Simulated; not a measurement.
# AlO2 (quartet): PBE, revPBE, r2SCAN, PBE0, B3LYP over vertical spin and charge gaps and displaced geometries, cc-pVDZ, part 2 of 3

Gaussian basis; cc-pVDZ, all electrons in the functionals.

### Step 16. r2SCAN, charge 1, quintet

File in.yaml:

```yaml
crystal:
  periodic: [false, false, false]
  atoms:
    - {symbol: O, position_ang: [0.000000, 0.000000, 1.781800]}
    - {symbol: Al, position_ang: [0.000000, 0.000000, 0.000000]}
    - {symbol: O, position_ang: [0.000000, 0.000000, -1.781800]}
basis:
  gaussian: {orbitals: cc-pVDZ}
total_charge: 1
magnetization: {spin_polarized: true, initial_magnetization: 4}
hamiltonian: {xc: {name: r2SCAN}}
output: {forces: true}
```

The run is started by

```console
> dft run in.yaml --threads 1 --pin off --events-out ev --progress --plain --max-ram 2393MiB
```

The log of the run:

```text
Functional definition: r2SCAN
  name "r2SCAN"
  cite "Furness, Kaplan, Ning, Perdew & Sun, J. Phys. Chem. Lett. 11, 8208 (2020) doi:10.1021/acs.jpclett.0c02405"
  cite "Furness, Kaplan, Ning, Perdew & Sun, J. Phys. Chem. Lett. 11, 9248 (2020) doi:10.1021/acs.jpclett.0c03077"
  parent r2scan
  parameter k0 = 0.174
  parameter k1 = 0.065
  parameter a1 = 4.9479
  exchange = r2scan_x(k0 = k0, k1 = k1, a1 = a1)
  correlation = r2scan_c
523 factors; their error is unknown
mean field evaluation 1: about -10666.0673 eV, gradient 4.0e1 eV
mean field evaluation 2: about -10651.0969 eV, gradient 6.9e1 eV
mean field evaluation 4: about -10672.6585 eV, gradient 8.2e-1 eV
mean field evaluation 8: about -10672.6612 eV, gradient 4.4e-1 eV
mean field evaluation 16: about -10672.6270 eV, gradient 2.7e-5 eV
mean field evaluation 32: about -10672.6270 eV, gradient 2.2e-6 eV
mean field evaluation 64: about -10671.6620 eV, gradient 6.3e-1 eV
mean field -10672.62698626 eV, -392.2118075787 hartree, gradient 2.6e-7 eV, S^2 6.016663; 11 other end points of the search recorded, 0 dependent functions left out
the calculation of the forces begins
reference -10672.62700026 eV, -392.2118080932 hartree; 16, 12 occupied and 30, 34 virtual orbitals, 523 factors
Total energy: -10672.62700026 eV, -392.2118080932 hartree
Atom 0 at     0.000000     0.000000     1.781800 Å, force     0.000000    -0.000000     3.462097 eV/Å
Atom 1 at     0.000000     0.000000     0.000000 Å, force    -0.000000     0.000000     0.000000 eV/Å
Atom 2 at     0.000000     0.000000    -1.781800 Å, force     0.000000    -0.000000    -3.462097 eV/Å
Dipole moment:     0.000000     0.000000    -0.000000 e Å
```

Wall time 17 s (1 thread of Arm Neoverse V1, shared host).

From the report: ⟨S²⟩ of the determinant 6.017 (pure quintet: 6.00).

From charge 0, quartet: +260.8 kcal/mol.

### Step 17. r2SCAN, displaced geometry v1

File in.yaml:

```yaml
crystal:
  periodic: [false, false, false]
  atoms:
    - {symbol: O, position_ang: [-0.015433, -0.009008, 1.803440]}
    - {symbol: Al, position_ang: [-0.016266, -0.025151, 0.010487]}
    - {symbol: O, position_ang: [0.031698, 0.034159, -1.813927]}
basis:
  gaussian: {orbitals: cc-pVDZ}
magnetization: {spin_polarized: true, initial_magnetization: 3}
hamiltonian: {xc: {name: r2SCAN}}
output: {forces: true}
```

Launched as before.

The log of the run:

```text
Functional definition: r2SCAN
  name "r2SCAN"
  cite "Furness, Kaplan, Ning, Perdew & Sun, J. Phys. Chem. Lett. 11, 8208 (2020) doi:10.1021/acs.jpclett.0c02405"
  cite "Furness, Kaplan, Ning, Perdew & Sun, J. Phys. Chem. Lett. 11, 9248 (2020) doi:10.1021/acs.jpclett.0c03077"
  parent r2scan
  parameter k0 = 0.174
  parameter k1 = 0.065
  parameter a1 = 4.9479
  exchange = r2scan_x(k0 = k0, k1 = k1, a1 = a1)
  correlation = r2scan_c
523 factors; their error is unknown
mean field evaluation 1: about -10673.9963 eV, gradient 4.5e1 eV
mean field evaluation 2: about -10492.7743 eV, gradient 1.3e2 eV
mean field evaluation 4: about -10655.1221 eV, gradient 6.9e1 eV
mean field evaluation 8: about -10674.4341 eV, gradient 3.4e1 eV
mean field evaluation 16: about -10683.9760 eV, gradient 1.9e-4 eV
mean field evaluation 32: about -10683.9760 eV, gradient 5.6e-6 eV
mean field evaluation 64: about -10683.9760 eV, gradient 7.9e-3 eV
mean field evaluation 96: about -10683.9199 eV, gradient 4.3e-1 eV
mean field evaluation 128: about -10683.9760 eV, gradient 2.6e-4 eV
mean field evaluation 160: about -10683.9182 eV, gradient 4.4e-1 eV
mean field evaluation 192: about -10683.9760 eV, gradient 3.1e-2 eV
mean field evaluation 224: about -10683.6116 eV, gradient 7.5e0 eV
mean field -10683.97599271 eV, -392.6288758730 hartree, gradient 1.6e-6 eV, S^2 3.757919; 17 other end points of the search recorded, 0 dependent functions left out
the calculation of the forces begins
reference -10683.97600669 eV, -392.6288763868 hartree; 16, 13 occupied and 30, 33 virtual orbitals, 523 factors
Total energy: -10683.97600669 eV, -392.6288763868 hartree
Atom 0 at    -0.015433    -0.009008     1.803440 Å, force     0.063446     0.104490     0.730124 eV/Å
Atom 1 at    -0.016266    -0.025151     0.010487 Å, force    -0.130183    -0.206553    -0.550636 eV/Å
Atom 2 at     0.031698     0.034159    -1.813927 Å, force     0.066737     0.102063    -0.179488 eV/Å
Dipole moment:     0.012086     0.018821     0.012383 e Å
```

It took 97 s on 1 thread of Arm Neoverse V1, shared host.

From the report: ⟨S²⟩ of the determinant 3.758 (pure quartet: 3.75).

From charge 0, quartet: -0.9 kcal/mol.

### Step 18. r2SCAN, displaced geometry v2

File in.yaml:

```yaml
crystal:
  periodic: [false, false, false]
  atoms:
    - {symbol: O, position_ang: [0.084376, 0.005225, 1.776798]}
    - {symbol: Al, position_ang: [-0.080498, 0.013599, 0.006591]}
    - {symbol: O, position_ang: [-0.003878, -0.018825, -1.783389]}
basis:
  gaussian: {orbitals: cc-pVDZ}
magnetization: {spin_polarized: true, initial_magnetization: 3}
hamiltonian: {xc: {name: r2SCAN}}
```

The command is unchanged.

The log of the run, cut to the lines that bear on the results:

```text
Functional definition: r2SCAN
  name "r2SCAN"
  cite "Furness, Kaplan, Ning, Perdew & Sun, J. Phys. Chem. Lett. 11, 8208 (2020) doi:10.1021/acs.jpclett.0c02405"
  cite "Furness, Kaplan, Ning, Perdew & Sun, J. Phys. Chem. Lett. 11, 9248 (2020) doi:10.1021/acs.jpclett.0c03077"
  parent r2scan
[...]
523 factors; their error is unknown
[...]
mean field -10683.98123915 eV, -392.6290686760 hartree, gradient 7.2e-6 eV, S^2 3.757762; 16 other end points of the search recorded, 0 dependent functions left out
reference -10683.98125314 eV, -392.6290691905 hartree; 16, 13 occupied and 30, 33 virtual orbitals, 523 factors
Total energy: -10683.98125314 eV, -392.6290691905 hartree
```

Run time: 68 s. Hardware: 1 thread of Arm Neoverse V1, shared host.

From the report: ⟨S²⟩ of the determinant 3.758 (pure quartet: 3.75).

From charge 0, quartet: -1.0 kcal/mol.

### Step 19. PBE0, charge 0, quartet

File in.yaml:

```yaml
crystal:
  periodic: [false, false, false]
  atoms:
    - {symbol: O, position_ang: [0.000000, 0.000000, 1.781800]}
    - {symbol: Al, position_ang: [0.000000, 0.000000, 0.000000]}
    - {symbol: O, position_ang: [0.000000, 0.000000, -1.781800]}
basis:
  gaussian: {orbitals: cc-pVDZ}
magnetization: {spin_polarized: true, initial_magnetization: 3}
hamiltonian: {xc: {name: PBE0}}
output: {forces: true, orbitals: {seedname: orbitals}}
```

Same command.

The log of the run:

```text
Functional definition: PBE0
  name "PBE0"
  cite "Adamo & Barone, J. Chem. Phys. 110, 6158 (1999) doi:10.1063/1.478522"
  cite "Perdew, Burke & Ernzerhof, Phys. Rev. Lett. 77, 3865 (1996) doi:10.1103/PhysRevLett.77.3865"
  parent pbe
  parameter a = 0.25
  parameter kappa = 0.804
  parameter beta = 0.06672455060314922
  exchange = (1 - a)*pbe_x(kappa = kappa, mu = beta*pi^2/3) + a*exact_x
  correlation = pbe_c(beta = beta)
436 factors; integrals over basis functions are off by at most 5.8e-4 eV
mean field evaluation 1: about -10674.6652 eV, gradient 2.7e1 eV
mean field evaluation 2: about -10666.3104 eV, gradient 5.2e1 eV
mean field evaluation 4: about -10677.8471 eV, gradient 5.4e-1 eV
mean field evaluation 8: about -10677.8932 eV, gradient 6.6e-2 eV
mean field evaluation 16: about -10678.4518 eV, gradient 2.2e0 eV
mean field evaluation 32: about -10677.8929 eV, gradient 2.6e-1 eV
mean field -10679.11586550 eV, -392.4502694924 hartree, gradient 5.8e-6 eV, S^2 3.755098; 6 other end points of the search recorded, 0 dependent functions left out
the calculation of the forces begins
reference -10679.11589158 eV, -392.4502704507 hartree; 16, 13 occupied and 30, 33 virtual orbitals, 436 factors
Total energy: -10679.11589158 eV, -392.4502704507 hartree
Atom 0 at     0.000000     0.000000     1.781800 Å, force    -0.000000    -0.000000     0.944010 eV/Å
Atom 1 at     0.000000     0.000000     0.000000 Å, force     0.000000     0.000000    -0.000001 eV/Å
Atom 2 at     0.000000     0.000000    -1.781800 Å, force    -0.000000    -0.000000    -0.944009 eV/Å
Dipole moment:     0.000000     0.000000     0.000000 e Å
```

Wall time 5.5 s (1 thread of Arm Neoverse V1, shared host).

From the report: ⟨S²⟩ of the determinant 3.755 (pure quartet: 3.75).

The fields below are evaluated on a grid from the run's orbitals.

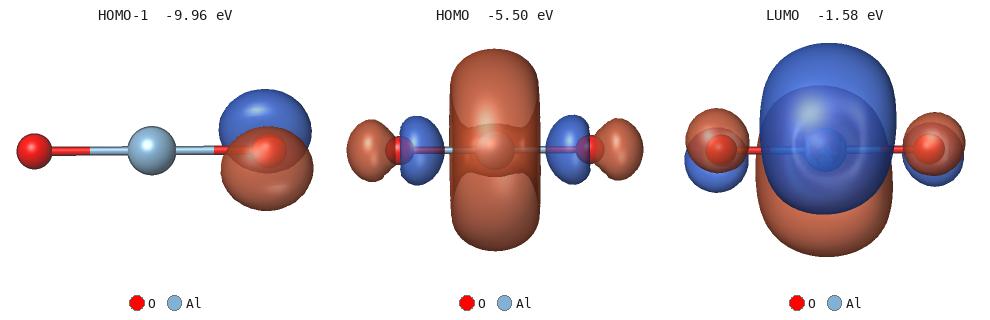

PBE0/cc-pVDZ orbitals (alpha spin) near the gap, drawn at the value that encloses 70 % of each; the two colours are the two signs.

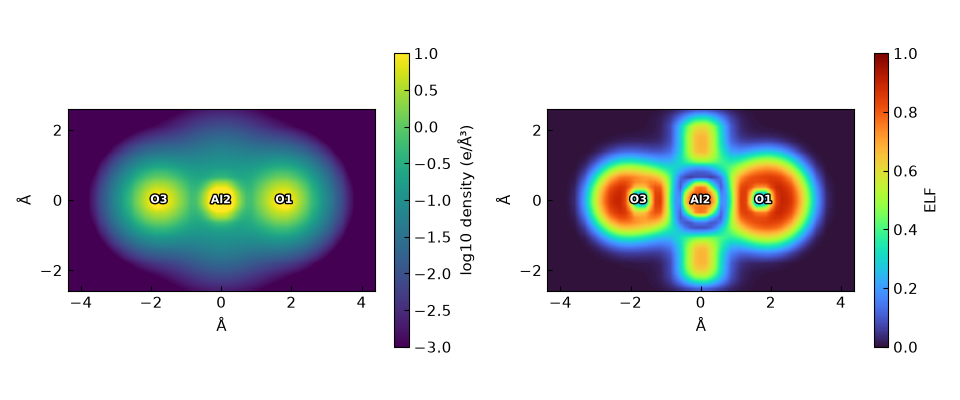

Density (left) and ELF (right) in a plane through or near 3 of the atoms.

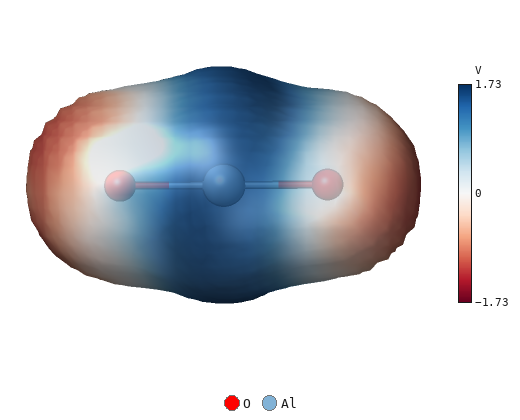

The potential that a unit positive charge feels on the 0.002 e/bohr³ surface, from -1.16 V near O3 to 1.73 V near Al2.

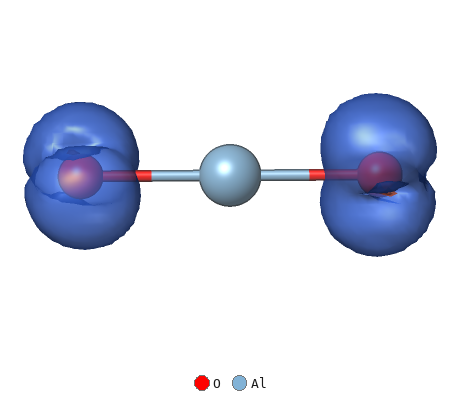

Spin density at ±0.1 e/Å³ (alpha excess blue, beta excess red).

### Step 20. PBE0, charge 0, doublet

in.yaml, as its differences from that of step 19:

```diff
@@ -8,3 +8,3 @@
   gaussian: {orbitals: cc-pVDZ}
-magnetization: {spin_polarized: true, initial_magnetization: 3}
+magnetization: {spin_polarized: true, initial_magnetization: 1}
 hamiltonian: {xc: {name: PBE0}}
```

The command is unchanged.

The log of the run:

```text
Functional definition: PBE0
  name "PBE0"
  cite "Adamo & Barone, J. Chem. Phys. 110, 6158 (1999) doi:10.1063/1.478522"
  cite "Perdew, Burke & Ernzerhof, Phys. Rev. Lett. 77, 3865 (1996) doi:10.1103/PhysRevLett.77.3865"
  parent pbe
  parameter a = 0.25
  parameter kappa = 0.804
  parameter beta = 0.06672455060314922
  exchange = (1 - a)*pbe_x(kappa = kappa, mu = beta*pi^2/3) + a*exact_x
  correlation = pbe_c(beta = beta)
436 factors; integrals over basis functions are off by at most 5.8e-4 eV
mean field evaluation 1: about -10672.7304 eV, gradient 4.3e1 eV
mean field evaluation 2: about -10628.1226 eV, gradient 1.1e2 eV
mean field evaluation 4: about -10681.0091 eV, gradient 1.8e0 eV
mean field evaluation 8: about -10681.0820 eV, gradient 1.5e-1 eV
mean field evaluation 16: about -10681.0830 eV, gradient 1.2e-4 eV
mean field evaluation 32: about -10680.6130 eV, gradient 3.5e0 eV
mean field -10681.08298294 eV, -392.5225597251 hartree, gradient 1.3e-5 eV, S^2 0.832443; 3 other end points of the search recorded, 0 dependent functions left out
the calculation of the forces begins
reference -10681.08300947 eV, -392.5225606999 hartree; 15, 14 occupied and 31, 32 virtual orbitals, 436 factors
Total energy: -10681.08300947 eV, -392.5225606999 hartree
Atom 0 at     0.000000     0.000000     1.781800 Å, force    -0.000000     0.000000    -2.695162 eV/Å
Atom 1 at     0.000000     0.000000     0.000000 Å, force     0.000000    -0.000000     0.000000 eV/Å
Atom 2 at     0.000000     0.000000    -1.781800 Å, force    -0.000000     0.000000     2.695162 eV/Å
Dipole moment:     0.000000     0.000000    -0.000000 e Å
```

It took 2.6 s on 1 thread of Arm Neoverse V1, shared host.

From the report: ⟨S²⟩ of the determinant 0.832 (pure doublet: 0.75).

From charge 0, quartet: -45.4 kcal/mol.

### Step 21. PBE0, charge 0, sextet

in.yaml, as its differences from that of step 20:

```diff
@@ -8,4 +8,4 @@
   gaussian: {orbitals: cc-pVDZ}
-magnetization: {spin_polarized: true, initial_magnetization: 1}
+magnetization: {spin_polarized: true, initial_magnetization: 5}
 hamiltonian: {xc: {name: PBE0}}
-output: {forces: true, orbitals: {seedname: orbitals}}
+output: {orbitals: {seedname: orbitals}}
```

Same command.

The log of the run, cut to the lines that bear on the results:

```text
Functional definition: PBE0
  name "PBE0"
  cite "Adamo & Barone, J. Chem. Phys. 110, 6158 (1999) doi:10.1063/1.478522"
  cite "Perdew, Burke & Ernzerhof, Phys. Rev. Lett. 77, 3865 (1996) doi:10.1103/PhysRevLett.77.3865"
  parent pbe
[...]
436 factors; integrals over basis functions are off by at most 5.8e-4 eV
[...]
mean field -10673.66285410 eV, -392.2498750197 hartree, gradient 1.6e-5 eV, S^2 8.772428; 3 other end points of the search recorded, 0 dependent functions left out
reference -10673.66288273 eV, -392.2498760716 hartree; 17, 12 occupied and 29, 34 virtual orbitals, 436 factors
Total energy: -10673.66288273 eV, -392.2498760716 hartree
```

It took 2.2 s on 1 thread of Arm Neoverse V1, shared host.

From the report: ⟨S²⟩ of the determinant 8.772 (pure sextet: 8.75).

From charge 0, quartet: +125.7 kcal/mol.

### Step 22. PBE0, charge 1, triplet

in.yaml, as its differences from that of step 21:

```diff
@@ -8,4 +8,5 @@
   gaussian: {orbitals: cc-pVDZ}
-magnetization: {spin_polarized: true, initial_magnetization: 5}
+total_charge: 1
+magnetization: {spin_polarized: true, initial_magnetization: 2}
 hamiltonian: {xc: {name: PBE0}}
-output: {orbitals: {seedname: orbitals}}
+output: {forces: true, orbitals: {seedname: orbitals}}
```

The command is unchanged.

The log of the run:

```text
Functional definition: PBE0
  name "PBE0"
  cite "Adamo & Barone, J. Chem. Phys. 110, 6158 (1999) doi:10.1063/1.478522"
  cite "Perdew, Burke & Ernzerhof, Phys. Rev. Lett. 77, 3865 (1996) doi:10.1103/PhysRevLett.77.3865"
  parent pbe
  parameter a = 0.25
  parameter kappa = 0.804
  parameter beta = 0.06672455060314922
  exchange = (1 - a)*pbe_x(kappa = kappa, mu = beta*pi^2/3) + a*exact_x
  correlation = pbe_c(beta = beta)
436 factors; integrals over basis functions are off by at most 5.8e-4 eV
mean field evaluation 1: about -10657.1364 eV, gradient 5.4e1 eV
mean field evaluation 2: about -10605.5832 eV, gradient 1.1e2 eV
mean field evaluation 4: about -10670.0141 eV, gradient 1.9e0 eV
mean field evaluation 8: about -10670.0753 eV, gradient 4.9e-1 eV
mean field evaluation 16: about -10670.0770 eV, gradient 7.2e-5 eV
mean field evaluation 32: about -10657.1364 eV, gradient 5.4e1 eV
mean field -10671.27855602 eV, -392.1622536814 hartree, gradient 2.0e-6 eV, S^2 2.009503; 5 other end points of the search recorded, 0 dependent functions left out
the calculation of the forces begins
reference -10671.27858364 eV, -392.1622546963 hartree; 15, 13 occupied and 31, 33 virtual orbitals, 436 factors
Total energy: -10671.27858364 eV, -392.1622546963 hartree
Atom 0 at     0.000000     0.000000     1.781800 Å, force    -0.000000     0.000000    -0.725533 eV/Å
Atom 1 at     0.000000     0.000000     0.000000 Å, force     0.000000    -0.000000    -0.000000 eV/Å
Atom 2 at     0.000000     0.000000    -1.781800 Å, force    -0.000000     0.000000     0.725533 eV/Å
Dipole moment:     0.000000     0.000000     0.000000 e Å
```

Run time: 5.5 s. Hardware: 1 thread of Arm Neoverse V1, shared host.

From the report: ⟨S²⟩ of the determinant 2.010 (pure triplet: 2.00).

From charge 0, quartet: +180.7 kcal/mol.

### Step 23. PBE0, charge 1, quintet

in.yaml, as its differences from that of step 22:

```diff
@@ -9,3 +9,3 @@
 total_charge: 1
-magnetization: {spin_polarized: true, initial_magnetization: 2}
+magnetization: {spin_polarized: true, initial_magnetization: 4}
 hamiltonian: {xc: {name: PBE0}}
```

The command is unchanged.

The log of the run:

```text
Functional definition: PBE0
  name "PBE0"
  cite "Adamo & Barone, J. Chem. Phys. 110, 6158 (1999) doi:10.1063/1.478522"
  cite "Perdew, Burke & Ernzerhof, Phys. Rev. Lett. 77, 3865 (1996) doi:10.1103/PhysRevLett.77.3865"
  parent pbe
  parameter a = 0.25
  parameter kappa = 0.804
  parameter beta = 0.06672455060314922
  exchange = (1 - a)*pbe_x(kappa = kappa, mu = beta*pi^2/3) + a*exact_x
  correlation = pbe_c(beta = beta)
436 factors; integrals over basis functions are off by at most 5.8e-4 eV
mean field evaluation 1: about -10662.0991 eV, gradient 3.6e1 eV
mean field evaluation 2: about -10657.0997 eV, gradient 5.0e1 eV
mean field evaluation 4: about -10667.5516 eV, gradient 3.0e-1 eV
mean field evaluation 8: about -10667.5962 eV, gradient 2.3e-2 eV
mean field evaluation 16: about -10667.5962 eV, gradient 5.4e-6 eV
mean field -10667.59616211 eV, -392.0269282012 hartree, gradient 5.4e-6 eV, S^2 6.026032; 3 other end points of the search recorded, 0 dependent functions left out
the calculation of the forces begins
reference -10667.59618895 eV, -392.0269291875 hartree; 16, 12 occupied and 30, 34 virtual orbitals, 436 factors
Total energy: -10667.59618895 eV, -392.0269291875 hartree
Atom 0 at     0.000000     0.000000     1.781800 Å, force    -0.000000    -0.000000     3.329496 eV/Å
Atom 1 at     0.000000     0.000000     0.000000 Å, force     0.000000     0.000000    -0.000000 eV/Å
Atom 2 at     0.000000     0.000000    -1.781800 Å, force    -0.000000    -0.000000    -3.329496 eV/Å
Dipole moment:     0.000000     0.000000    -0.000000 e Å
```

Wall time 2.5 s (1 thread of Arm Neoverse V1, shared host).

From the report: ⟨S²⟩ of the determinant 6.026 (pure quintet: 6.00).

From charge 0, quartet: +265.7 kcal/mol.

### Step 24. PBE0, displaced geometry v1

File in.yaml:

```yaml
crystal:
  periodic: [false, false, false]
  atoms:
    - {symbol: O, position_ang: [-0.015433, -0.009008, 1.803440]}
    - {symbol: Al, position_ang: [-0.016266, -0.025151, 0.010487]}
    - {symbol: O, position_ang: [0.031698, 0.034159, -1.813927]}
basis:
  gaussian: {orbitals: cc-pVDZ}
magnetization: {spin_polarized: true, initial_magnetization: 3}
hamiltonian: {xc: {name: PBE0}}
output: {forces: true, orbitals: {seedname: orbitals}}
```

Launched as before.

The log of the run:

```text
Functional definition: PBE0
  name "PBE0"
  cite "Adamo & Barone, J. Chem. Phys. 110, 6158 (1999) doi:10.1063/1.478522"
  cite "Perdew, Burke & Ernzerhof, Phys. Rev. Lett. 77, 3865 (1996) doi:10.1103/PhysRevLett.77.3865"
  parent pbe
  parameter a = 0.25
  parameter kappa = 0.804
  parameter beta = 0.06672455060314922
  exchange = (1 - a)*pbe_x(kappa = kappa, mu = beta*pi^2/3) + a*exact_x
  correlation = pbe_c(beta = beta)
436 factors; integrals over basis functions are off by at most 6.1e-4 eV
mean field evaluation 1: about -10670.3640 eV, gradient 4.1e1 eV
mean field evaluation 2: about -10535.5089 eV, gradient 1.3e2 eV
mean field evaluation 4: about -10656.7484 eV, gradient 6.1e1 eV
mean field evaluation 8: about -10673.2455 eV, gradient 3.0e1 eV
mean field evaluation 16: about -10679.1531 eV, gradient 7.7e-4 eV
mean field evaluation 32: about -10679.1530 eV, gradient 1.1e-1 eV
mean field evaluation 64: about -10679.1531 eV, gradient 1.5e-3 eV
mean field -10679.15305658 eV, -392.4516362395 hartree, gradient 2.6e-10 eV, S^2 3.755665; 7 other end points of the search recorded, 0 dependent functions left out
the calculation of the forces begins
reference -10679.15308295 eV, -392.4516372086 hartree; 16, 13 occupied and 30, 33 virtual orbitals, 436 factors
Total energy: -10679.15308295 eV, -392.4516372086 hartree
Atom 0 at    -0.015433    -0.009008     1.803440 Å, force     0.060461     0.099596     0.698255 eV/Å
Atom 1 at    -0.016266    -0.025151     0.010487 Å, force    -0.122706    -0.195183    -0.578652 eV/Å
Atom 2 at     0.031698     0.034159    -1.813927 Å, force     0.062244     0.095588    -0.119603 eV/Å
Dipole moment:     0.011124     0.017350     0.017361 e Å
```

It took 31 s on 1 thread of Arm Neoverse V1, shared host.

From the report: ⟨S²⟩ of the determinant 3.756 (pure quartet: 3.75).

From charge 0, quartet: -0.9 kcal/mol.

### Step 25. PBE0, displaced geometry v2

File in.yaml:

```yaml
crystal:
  periodic: [false, false, false]
  atoms:
    - {symbol: O, position_ang: [0.084376, 0.005225, 1.776798]}
    - {symbol: Al, position_ang: [-0.080498, 0.013599, 0.006591]}
    - {symbol: O, position_ang: [-0.003878, -0.018825, -1.783389]}
basis:
  gaussian: {orbitals: cc-pVDZ}
magnetization: {spin_polarized: true, initial_magnetization: 3}
hamiltonian: {xc: {name: PBE0}}
output: {orbitals: {seedname: orbitals}}
```

The command is unchanged.

The log of the run, cut to the lines that bear on the results:

```text
Functional definition: PBE0
  name "PBE0"
  cite "Adamo & Barone, J. Chem. Phys. 110, 6158 (1999) doi:10.1063/1.478522"
  cite "Perdew, Burke & Ernzerhof, Phys. Rev. Lett. 77, 3865 (1996) doi:10.1103/PhysRevLett.77.3865"
  parent pbe
[...]
436 factors; integrals over basis functions are off by at most 5.7e-4 eV
[...]
mean field -10679.15954357 eV, -392.4518746319 hartree, gradient 7.0e-6 eV, S^2 3.755548; 8 other end points of the search recorded, 0 dependent functions left out
reference -10679.15957002 eV, -392.4518756040 hartree; 16, 13 occupied and 30, 33 virtual orbitals, 436 factors
Total energy: -10679.15957002 eV, -392.4518756040 hartree
```

Run time: 17 s. Hardware: 1 thread of Arm Neoverse V1, shared host.

From the report: ⟨S²⟩ of the determinant 3.756 (pure quartet: 3.75).

From charge 0, quartet: -1.0 kcal/mol.

### Step 26. B3LYP, charge 0, quartet

File in.yaml:

```yaml
crystal:
  periodic: [false, false, false]
  atoms:
    - {symbol: O, position_ang: [0.000000, 0.000000, 1.781800]}
    - {symbol: Al, position_ang: [0.000000, 0.000000, 0.000000]}
    - {symbol: O, position_ang: [0.000000, 0.000000, -1.781800]}
basis:
  gaussian: {orbitals: cc-pVDZ}
magnetization: {spin_polarized: true, initial_magnetization: 3}
hamiltonian: {xc: {name: B3LYP}}
```

Same command.

The log of the run, cut to the lines that bear on the results:

```text
Functional definition: B3LYP
  name "B3LYP"
  cite "Stephens, Devlin, Chabalowski & Frisch, J. Phys. Chem. 98, 11623 (1994) doi:10.1021/j100096a001"
  cite "Becke, Phys. Rev. A 38, 3098 (1988) doi:10.1103/PhysRevA.38.3098"
  cite "Lee, Yang & Parr, Phys. Rev. B 37, 785 (1988) doi:10.1103/PhysRevB.37.785"
  cite "Vosko, Wilk & Nusair, Can. J. Phys. 58, 1200 (1980) doi:10.1139/p80-159"
[...]
436 factors; integrals over basis functions are off by at most 5.8e-4 eV
[...]
mean field -10687.07694751 eV, -392.7428338601 hartree, gradient 3.4e-6 eV, S^2 3.755613; 7 other end points of the search recorded, 0 dependent functions left out
reference -10687.07713996 eV, -392.7428409324 hartree; 16, 13 occupied and 30, 33 virtual orbitals, 436 factors
Total energy: -10687.07713996 eV, -392.7428409324 hartree
```

Wall time 5.5 s (1 thread of Arm Neoverse V1, shared host).

From the report: ⟨S²⟩ of the determinant 3.756 (pure quartet: 3.75).

(Continued in part 3 of 3.)
